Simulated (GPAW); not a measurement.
# Bands by layer and vacuum level of monolayer GaS, strain +5 %

How far below the vacuum do the levels of monolayer GaS, strain +5 % lie, and where along the normal do they sit?

Method: DFT, PBEsol, PAW datasets of GPAW, plane waves, scalar-relativistic, in GPAW 26.7.0.

### 1. Set-up

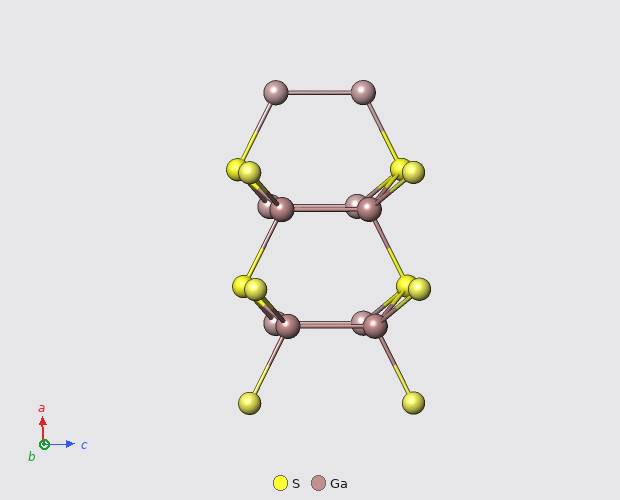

Start, viewed from the side, with the c axis across the page; sulfur yellow, gallium pink. 2×1×1 cells are drawn. Some periodic images of atoms are drawn too.

The cell holds 4 atoms: 2 S and 2 Ga. Cell: a = 3.764 Å, b = 3.764 Å, c = 19.650 Å, α = 90.0°, β = 90.0°, γ = 120.0°. It derives from GaS. How the cell was made: sheets cut from a layered crystal; 1 sheet; biaxial strain (%): 5. Regions: L1, 1 atom (1 S); L2, 1 atom (1 Ga); L3, 1 atom (1 Ga); rest, 1 atom (1 S). Vacuum lies along c.

As a file:

```xyz
4
Lattice="3.7643 0.0000 0.0000 -1.8821 3.2599 0.0000 0.0000 0.0000 19.6500" Properties=species:S:1:pos:R:3
S     1.8821    1.0866   12.1500
Ga    0.0000    2.1733   11.0650
Ga    0.0000    2.1733    8.5850
S     1.8821    1.0866    7.5000
```

### 2. Relaxation

The cut or typed positions aren't at rest, and spectra shift with geometry, so the relaxation comes first.

File run.py:

```python
import json
import numpy as np
from ase import Atoms
from ase.parallel import paropen
from gpaw import GPAW, PW, FermiDirac, Mixer, MixerDif, setup_paths
from ase.constraints import FixAtoms
from ase.optimize import BFGS

setup_paths.insert(0, '.')
atoms = Atoms(['S', 'Ga', 'Ga', 'S'],
              cell=[[3.76425, 0.0, 0.0], [-1.882125, 3.259936, 0.0], [0.0, 0.0, 19.65]],
              scaled_positions=[[0.666667, 0.333333, 0.618321], [0.333333, 0.666667, 0.563104], [0.333333, 0.666667, 0.436896], [0.666667, 0.333333, 0.381679]],
              pbc=(True, True, True))
params = dict(mode=PW(420),
              xc='PBEsol',
              kpts={'size': (6, 6, 1), 'gamma': True},
              occupations=FermiDirac(0.02),
              nbands=-8,
              maxiter=200,
              txt='gs.txt',
              mixer=Mixer(0.05, 8, 80))
atoms.calc = calc = GPAW(**params)
opt = BFGS(atoms, trajectory='relax.traj', logfile='relax.log')
done = opt.run(fmax=0.03, steps=45)
atoms.get_potential_energy()
ef = calc.get_fermi_level()
nk, ns = len(calc.get_ibz_k_points()), calc.get_number_of_spins()
out = dict(free=atoms.get_potential_energy(force_consistent=True), ef=ef, nel=calc.get_number_of_electrons(), cell=atoms.cell[:], frac=atoms.get_scaled_positions(wrap=False),
           eig=[[calc.get_eigenvalues(k, s) for k in range(nk)] for s in range(ns)], forces=atoms.get_forces(apply_constraint=False), done=bool(done))
out['v'] = calc.get_electrostatic_potential().mean(axis=(0, 1))
with paropen('out.json', 'w') as f:
    json.dump(out, f, default=lambda a: a.tolist())
```

Command:

```
$ gpaw-setup -f PBEsol S > setup.log
$ gpaw-setup -f PBEsol Ga > setup.log
$ OMP_NUM_THREADS=1 mpirun -n 2 gpaw python run.py > run.log
```

Numbers of over 12 decimals in the logs are rounded to 6 here.

Log:

```text
__  _  _
 | _ |_)|_||  |
 |__||  | ||/\| - 26.7.0

units:  Angstrom and eV
cores:  2
OpenMP: True

Versions:

Paths:
        _gpaw.cpython-312-x86_64-linux-gnu.so

Git-hashes:

OMP_NUM_THREADS: 1

Environment variables:
  GPAW_CPUPY:          False
  GPAW_DEBUG:          False
  GPAW_MPI_BACKEND:    cgpaw
  GPAW_MPI_OPTIONS:    None
  GPAW_NO_C_EXTENSION: False
  GPAW_NO_GPU_MPI:     False
  GPAW_TRACE:          False
  GPAW_USE_GPUS:       False

Input parameters:
  mode=PW(ecut=420.0),
  kpts=MonkhorstPack(size=(6, 6, 1), gamma=True),
  maxiter=200,
  mixer=Pulay(name='pulay', nmaxold=8, beta=0.05, weight=80, sigma=0.015, g_ss=None),
  nbands=-8,
  occupations=Occupations(name='fermi-dirac', width=0.02, fixmagmom=False),
  xc=XC(name='PBEsol')

Diagonalizing LCAO Hamiltonian
Converting LCAO to pw mode

           S
        Ga

        Ga

           S

Atoms  # Å, Bohr magnetons
|   | symbol |         x |        y |         z |    initial magnetic moments |
|---|--------|-----------|----------|-----------|-----------------------------|
| 0 |      S |  1.882127 | 1.086644 | 12.150008 | ( 0.0000,  0.0000,  0.0000) |
| 1 |     Ga | -0.000002 | 2.173292 | 11.064994 | ( 0.0000,  0.0000,  0.0000) |
| 2 |     Ga | -0.000002 | 2.173292 |  8.585006 | ( 0.0000,  0.0000,  0.0000) |
| 3 |      S |  1.882127 | 1.086644 |  7.499992 | ( 0.0000,  0.0000,  0.0000) |

Unit cell  # Å
| periodic |         x |        y |         z |   lengths |     angles |
|----------|-----------|----------|-----------|-----------|------------|
|      yes |  3.764250 | 0.000000 |  0.000000 |  3.764250 |  90.000000 |
|      yes | -1.882125 | 3.259936 |  0.000000 |  3.764250 |  90.000000 |
|      yes |  0.000000 | 0.000000 | 19.650000 | 19.650000 | 120.000001 |

Number of symmetries: 2
Symmetry operations  # r_c * U_cc + t_c -> r_c
|   | kind |            matrix            |
|---|------|------------------------------|
| 0 |  E   |  1, 0, 0,  0, 1, 0,  0, 0, 1 |
| 1 |  σ   |  1, 0, 0,  0, 1, 0,  0, 0,-1 |

BZ-sampling:
  Number of BZ points: 36
  Number of IBZ points: 20

  Monkhorst-Pack size: [6, 6, 1]
  Monkhorst-Pack shift: [0.083333, 0.083333, 0.0]

K-points  # in reciprocal-cell coordinates
|     |                                coordinates |     weight |
|-----|--------------------------------------------|------------|
|   0 | (  0.00000000,   0.00000000,   0.00000000) | 0.02777778 |
|   1 | (  0.00000000,   0.16666667,   0.00000000) | 0.05555556 |
|   2 | (  0.00000000,   0.33333333,   0.00000000) | 0.05555556 |
|   3 | (  0.00000000,   0.50000000,   0.00000000) | 0.02777778 |
|   4 | (  0.16666667,  -0.33333333,   0.00000000) | 0.05555556 |
|   5 | (  0.16666667,  -0.16666667,   0.00000000) | 0.05555556 |
|   6 | (  0.16666667,   0.00000000,   0.00000000) | 0.05555556 |
|   7 | (  0.16666667,   0.16666667,   0.00000000) | 0.05555556 |
|   8 | (  0.16666667,   0.33333333,   0.00000000) | 0.05555556 |
|   9 | (  0.16666667,   0.50000000,   0.00000000) | 0.05555556 |
| ... |                                            |            |
|  19 | (  0.50000000,   0.50000000,   0.00000000) | 0.02777778 |

Plane wave coefficients: 4721
Cutoff: 420.0 eV

Spin-components: 1 (collinear spins)
Bands:           17
Projectors:      20
Spin-degeneracy: 2
Datatype:        complex128

  Storage: CPU
  Wave functions: 25_682_240 bytes (12_841_120 per core)
  Projectors: 34_746_560 bytes (17_373_280 per core)

Parallelization:
  kpt:    2
  domain: 1
  band:   1

Density:
  Valence electrons: 18.0
  Components: 1
  Grid points: [18 18 96]
  Charge: 0.0  # |e|

Potential:
  Grid points: [18 18 96]

species:
  S:
    name:    Sulfur
    Z:       16.0
    valence: 6
    core:    10
    charge:  0.0  # [|e|]
    compensation charges:
      type: gauss
      rc: 0.24  # [Å]
      lmax: 2
    cutoffs:
      filter: 1.77  # [Å]
      core: 1.66  # [Å]
    projectors
    | kind |    occ | energy [eV] | rcut [Å] |
    |------|--------|-------------|----------|
    |   3s |  2.000 |     -17.192 |    0.974 |
    |   3p |  4.000 |      -6.978 |    0.979 |
    |    s |        |      10.020 |    0.974 |
    |    p |        |      20.234 |    0.979 |
    |    d |        |       0.000 |    0.900 |

    Using partial waves for S as LCAO basis

  Ga:
    name:    Gallium
    Z:       31.0
    valence: 3
    core:    28
    charge:  0.0  # [|e|]
    compensation charges:
      type: gauss
      rc: 0.37  # [Å]
      lmax: 2
    cutoffs:
      filter: 2.06  # [Å]
      core: 4.17  # [Å]
    projectors
    | kind |    occ | energy [eV] | rcut [Å] |
    |------|--------|-------------|----------|
    |   4s |  2.000 |      -8.959 |    1.164 |
    |   4p |  1.000 |      -2.572 |    1.164 |
    |    s |        |      18.252 |    1.164 |
    |    p |        |      24.640 |    1.164 |
    |    d |        |       0.000 |    1.164 |

    Using partial waves for Ga as LCAO basis

Reference energy: -127369.269447  # eV

eigensolver:
  PPCG
  Converge bands: occupied
  niter=2

density mixing:
  Pulay-Mixer
  Linear mixing parameters: 0.05
  Old densities: 8
  Fourier metric: weight=80, sigma=0.015

occupation numbers:
  Fermi-Dirac:
    width: 0.0200  # eV

poisson solver:
  ecut: 3360.0  # eV

xc functional:
  name: PBEsol with 2 nearest neighbor stencil

Initialization done in: 3.748 s

convergence criteria:
- Maximum [total energy] change in last 3 cyles: 0.0005 eV / valence electron
- Maximum integral of absolute [dens]ity change: 0.0001 electrons / valence electron
- Maximum integral of absolute [eigenst]ate change: 4e-08 eV^2 / valence electron
maximum number of iterations: 200

SCF iterations
|iter     |     time |      energy | eigst |  dens |
|---------|----------|-------------|-------|-------|
|iter:   1|          |  -18.111328 | -0.33 |       |
|iter:   2|          |  -18.038472 | -1.78 | -0.92 |
|iter:   3|          |  -17.798164 | -2.10 | -0.96 |
|iter:   4|          |  -17.770786 | -2.92 | -1.18 |
|iter:   5|          |  -17.741532 | -2.37 | -1.28 |
|iter:   6|          |  -17.753775 | -2.69 | -1.65 |
|iter:   7|          |  -17.734737 | -3.02 | -1.76 |
|iter:   8|          |  -17.734780 | -4.59 | -2.60 |
|iter:   9|          |  -17.734805c| -4.83 | -2.59 |
|iter:  10|          |  -17.734656c| -4.76 | -2.71 |
|iter:  11|          |  -17.734646c| -6.03 | -3.11 |
|iter:  12|          |  -17.734639c| -5.50 | -3.25 |
|iter:  13|          |  -17.734637c| -7.15 | -3.76 |
|iter:  14|          |  -17.734637c| -7.52c| -3.81 |
|iter:  15|          |  -17.734638c| -7.66c| -3.82 |
|iter:  16|          |  -17.734638c| -7.61c| -4.46c|

[...]
- Maximum integral of absolute [dens]ity change: 0.0001 electrons / valence electron
- Maximum integral of absolute [eigenst]ate change: 4e-08 eV^2 / valence electron
maximum number of iterations: 200

SCF iterations
|iter     |     time |      energy | eigst |  dens |
|---------|----------|-------------|-------|-------|
|iter:   1|          |  -17.833292 | -2.22 |       |
|iter:   2|          |  -17.819243 | -3.88 | -1.79 |
|iter:   3|          |  -17.787867 | -2.65 | -1.88 |
|iter:   4|          |  -17.786756 | -4.34 | -2.36 |
[...]
|iter:  12|          |  -17.779460c| -7.56c| -4.12c|

Converged in 12 steps
SCF loop duration: 18.071 s (1.506 s/step)
Energy contributions relative to reference atoms: (reference = -127369.269447)

Energy contributions:
  Kinetic:          23.884854
  Coulomb:         -22.745192
  Zero:              0.126683
  External:          0.000000
  Xc:              -19.045806
  Entropy:          -0.000000
  Spinorbit:         0.000000
  ----------------------------
  Free energy:     -17.779460
  Extrapolated:    -17.779460

dipole moment: (-1.019154, 0.588322, -0.000367)  # |e|*Ang

Fermi level: -1.401
Eigenvalues  # (at kpt = [0.000, 0.000, 0.000])
| band index |      eig [eV] | occ [0-2] |
|------------|---------------|-----------|
[...]
Gap: 1.457 eV
Transition (v -> c):
  (s=0, k=6, n=8, [0.17, 0.00, 0.00]) -> (s=0, k=0, n=9, [0.00, 0.00, 0.00])
Direct/indirect transitions are different
Direct gap: 1.601 eV
Transition at: (s=0, k=0, n=8, [0.00, 0.00, 0.00])

Forces  # eV/Ang
|        x |       y |        z |
|----------|---------|----------|
[...]
Force computation time: 0.149  # s

           S
        Ga

        Ga
           S

Atoms  # Å, Bohr magnetons
|   | symbol |        x |        y |         z |    initial magnetic moments |
|---|--------|----------|----------|-----------|-----------------------------|
| 0 |      S | 1.882118 | 1.086645 | 12.054105 | ( 0.0000,  0.0000,  0.0000) |
| 1 |     Ga | 0.000001 | 2.173290 | 11.048554 | ( 0.0000,  0.0000,  0.0000) |
| 2 |     Ga | 0.000001 | 2.173290 |  8.601446 | ( 0.0000,  0.0000,  0.0000) |
| 3 |      S | 1.882118 | 1.086645 |  7.595895 | ( 0.0000,  0.0000,  0.0000) |

Unit cell  # Å
| periodic |         x |        y |         z |   lengths |     angles |
|----------|-----------|----------|-----------|-----------|------------|
|      yes |  3.764250 | 0.000000 |  0.000000 |  3.764250 |  90.000000 |
|      yes | -1.882125 | 3.259936 |  0.000000 |  3.764250 |  90.000000 |
|      yes |  0.000000 | 0.000000 | 19.650000 | 19.650000 | 120.000001 |

Initialization done in: 0.350 s

convergence criteria:
- Maximum [total energy] change in last 3 cyles: 0.0005 eV / valence electron
- Maximum integral of absolute [dens]ity change: 0.0001 electrons / valence electron
- Maximum integral of absolute [eigenst]ate change: 4e-08 eV^2 / valence electron
maximum number of iterations: 200

SCF iterations
|iter     |     time |      energy | eigst |  dens |
|---------|----------|-------------|-------|-------|
|iter:   1|          |  -17.790832 | -2.93 |       |
|iter:   2|          |  -17.788164 | -4.56 | -2.16 |
[...]
|iter:   9|          |  -17.781045c| -5.96 | -3.42 |
|iter:  10|          |  -17.781045c| -7.54c| -4.28c|

Converged in 10 steps
SCF loop duration: 12.783 s (1.278 s/step)
Energy contributions relative to reference atoms: (reference = -127369.269447)

Energy contributions:
  Kinetic:          25.070762
  Coulomb:         -23.752947
  Zero:              0.126887
  External:          0.000000
  Xc:              -19.225747
  Entropy:          -0.000000
  Spinorbit:         0.000000
  ----------------------------
  Free energy:     -17.781045
  Extrapolated:    -17.781045

dipole moment: (-1.018477, 0.587882, -0.000497)  # |e|*Ang

Fermi level: -1.401
Eigenvalues  # (at kpt = [0.000, 0.000, 0.000])
| band index |      eig [eV] | occ [0-2] |
|------------|---------------|-----------|
[...]
Gap: 1.468 eV
Transition (v -> c):
  (s=0, k=6, n=8, [0.17, 0.00, 0.00]) -> (s=0, k=0, n=9, [0.00, 0.00, 0.00])
Direct/indirect transitions are different
Direct gap: 1.612 eV
Transition at: (s=0, k=0, n=8, [0.00, 0.00, 0.00])

Forces  # eV/Ang
|        x |        y |        z |
|----------|----------|----------|
|  0.00021 | -0.00001 |  0.03566 |  # S    0
| -0.00006 |  0.00000 | -0.01818 |  # Ga   1
| -0.00006 |  0.00000 |  0.01818 |  # Ga   2
|  0.00021 | -0.00001 | -0.03566 |  # S    3

Force computation time: 0.139  # s

           S
        Ga

        Ga
           S

Atoms  # Å, Bohr magnetons
|   | symbol |        x |        y |         z |    initial magnetic moments |
|---|--------|----------|----------|-----------|-----------------------------|
| 0 |      S | 1.882121 | 1.086645 | 12.058414 | ( 0.0000,  0.0000,  0.0000) |
| 1 |     Ga | 0.000001 | 2.173290 | 11.049653 | ( 0.0000,  0.0000,  0.0000) |
| 2 |     Ga | 0.000001 | 2.173290 |  8.600347 | ( 0.0000,  0.0000,  0.0000) |
| 3 |      S | 1.882121 | 1.086645 |  7.591586 | ( 0.0000,  0.0000,  0.0000) |

Unit cell  # Å
| periodic |         x |        y |         z |   lengths |     angles |
|----------|-----------|----------|-----------|-----------|------------|
|      yes |  3.764250 | 0.000000 |  0.000000 |  3.764250 |  90.000000 |
|      yes | -1.882125 | 3.259936 |  0.000000 |  3.764250 |  90.000000 |
|      yes |  0.000000 | 0.000000 | 19.650000 | 19.650000 | 120.000001 |

Initialization done in: 0.336 s

convergence criteria:
- Maximum [total energy] change in last 3 cyles: 0.0005 eV / valence electron
- Maximum integral of absolute [dens]ity change: 0.0001 electrons / valence electron
- Maximum integral of absolute [eigenst]ate change: 4e-08 eV^2 / valence electron
maximum number of iterations: 200

SCF iterations
|iter     |     time |      energy | eigst |  dens |
|---------|----------|-------------|-------|-------|
|iter:   1|          |  -17.781801c| -4.09 |       |
|iter:   2|          |  -17.781645c| -5.75 | -2.76 |
|iter:   3|          |  -17.781260c| -4.61 | -2.84 |
|iter:   4|          |  -17.781240c| -6.28 | -3.26 |
|iter:   5|          |  -17.781154c| -5.49 | -3.41 |
|iter:   6|          |  -17.781146c| -5.96 | -3.48 |
|iter:   7|          |  -17.781143c| -7.13 | -3.92 |
|iter:   8|          |  -17.781142c| -7.03 | -3.93 |
|iter:   9|          |  -17.781142c| -7.86c| -4.88c|

Converged in 9 steps
SCF loop duration: 10.964 s (1.218 s/step)
Energy contributions relative to reference atoms: (reference = -127369.269447)

Energy contributions:
  Kinetic:          24.691779
  Coulomb:         -23.435062
  Zero:              0.127585
  External:          0.000000
  Xc:              -19.165444
  Entropy:          -0.000000
  Spinorbit:         0.000000
  ----------------------------
  Free energy:     -17.781142
  Extrapolated:    -17.781142

dipole moment: (-1.017785, 0.587558, -0.000192)  # |e|*Ang

Fermi level: -1.461
Eigenvalues  # (at kpt = [0.000, 0.000, 0.000])
| band index |      eig [eV] | occ [0-2] |
|------------|---------------|-----------|
[...]
|          9 |        -0.987 |     0.000 |
|         10 |         0.203 |     0.000 |
|         11 |         2.073 |     0.000 |
|         12 |         2.073 |     0.000 |
|         13 |         3.195 |     0.000 |
|         14 |         3.332 |     0.000 |
|         15 |         3.358 |     0.000 |
|         16 |         4.242 |     0.000 |

Gap: 1.477 eV
Transition (v -> c):
  (s=0, k=6, n=8, [0.17, 0.00, 0.00]) -> (s=0, k=0, n=9, [0.00, 0.00, 0.00])
Direct/indirect transitions are different
Direct gap: 1.619 eV
Transition at: (s=0, k=0, n=8, [0.00, 0.00, 0.00])

Forces  # eV/Ang
|        x |        y |        z |
|----------|----------|----------|
| -0.00001 | -0.00000 |  0.00121 |  # S    0
| -0.00002 |  0.00000 | -0.00885 |  # Ga   1
| -0.00002 |  0.00000 |  0.00885 |  # Ga   2
| -0.00001 | -0.00000 | -0.00121 |  # S    3

Force computation time: 0.148  # s
```

It took 1.9 min on 2 MPI ranks of Intel Xeon at 2.80GHz (Skylake/Cascade Lake), shared host; 3.7 min of CPU time.

Step by step:

| step | energy less that of the first step (eV) | largest force (eV/Å) |
| --- | --- | --- |
| 1 | 0.0000 | 0.5664 |
| 2 | -0.0111 | 0.4749 |
| 3 | -0.0291 | 0.2637 |
| 4 | -0.0319 | 0.2805 |
| 5 | -0.0448 | 0.1500 |
| 6 | -0.0464 | 0.0357 |
| 7 | -0.0465 | 0.0088 |

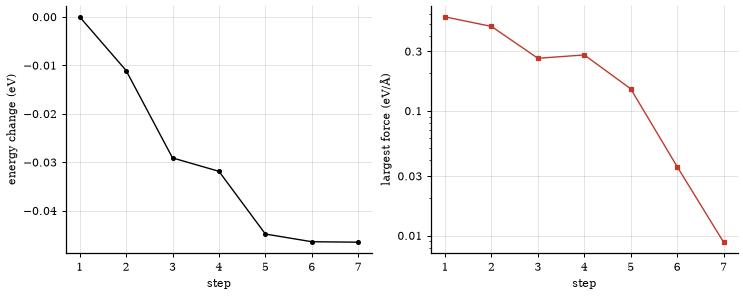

Energy and largest force along the relaxation.

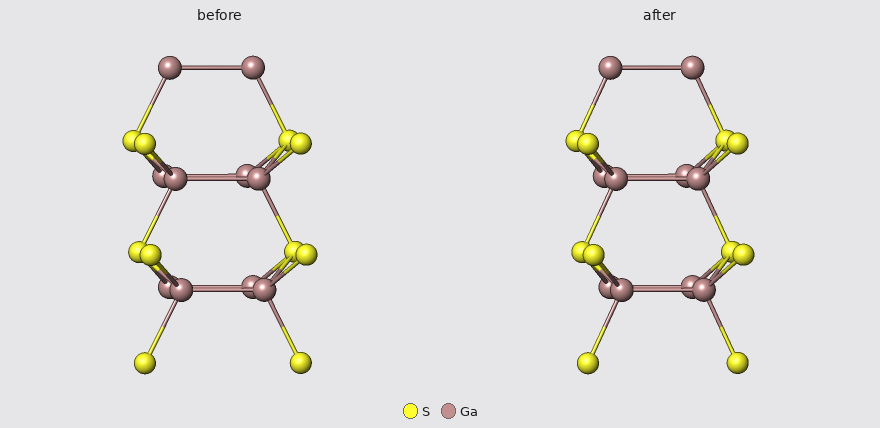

Before and after, at one scale.

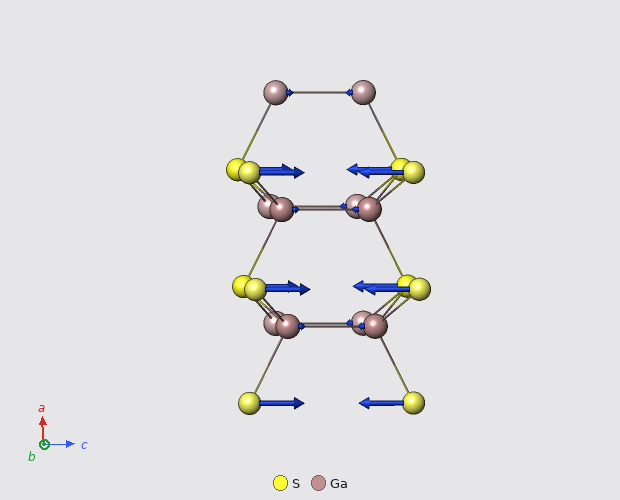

Displacements in the relaxation, exaggerated; the longest in the cell stands for 0.09 Å. 2×1×1 cells are drawn. Some periodic images of atoms are drawn too.

The atoms that moved most (Å):

| atom | dx | dy | dz | length |
| --- | --- | --- | --- | --- |
| S1 | 0.000 | 0.000 | -0.092 | 0.092 |
| S4 | 0.000 | 0.000 | 0.092 | 0.092 |
| Ga2 | 0.000 | 0.000 | -0.015 | 0.015 |
| Ga3 | 0.000 | 0.000 | 0.015 | 0.015 |

The relaxed structure:

```xyz
4
Lattice="3.7643 0.0000 0.0000 -1.8821 3.2599 0.0000 0.0000 0.0000 19.6500" Properties=species:S:1:pos:R:3
S     1.8821    1.0866   12.0584
Ga    0.0000    2.1733   11.0497
Ga    0.0000    2.1733    8.6003
S     1.8821    1.0866    7.5916
```

Numbers from this step:

```yaml
free_energy: -17.78 eV
fermi_energy: -1.461 eV
gap_on_the_k_mesh: 1.477 eV
ionisation_potential_upper_face: 6.076 eV
upper_vacuum_level_less_the_lowest_empty_level_kohn_sham_affinity: 4.599 eV
ionisation_potential_lower_face: 6.076 eV
```

The relaxation ends 12 meV an atom lower, with a reported largest force of 0.0088 eV/Å.

(Continued in part 2 of 2.)

[Logs are printed without paths, hosts, clocks, repeated set-up lines and the standing remarks that a program may print on its own settings, such as how far it seeks lower states.]

[Hosts, paths, dates, database ids (printed as entryN), source tags and the programs' standing remarks are cut or masked in the printed files.]

[Maps of the electrostatic potential energy from the unnamed code leave out the sawtooth potential of an applied field or a dipole correction, so their vacuum need not be flat; work functions include it.]
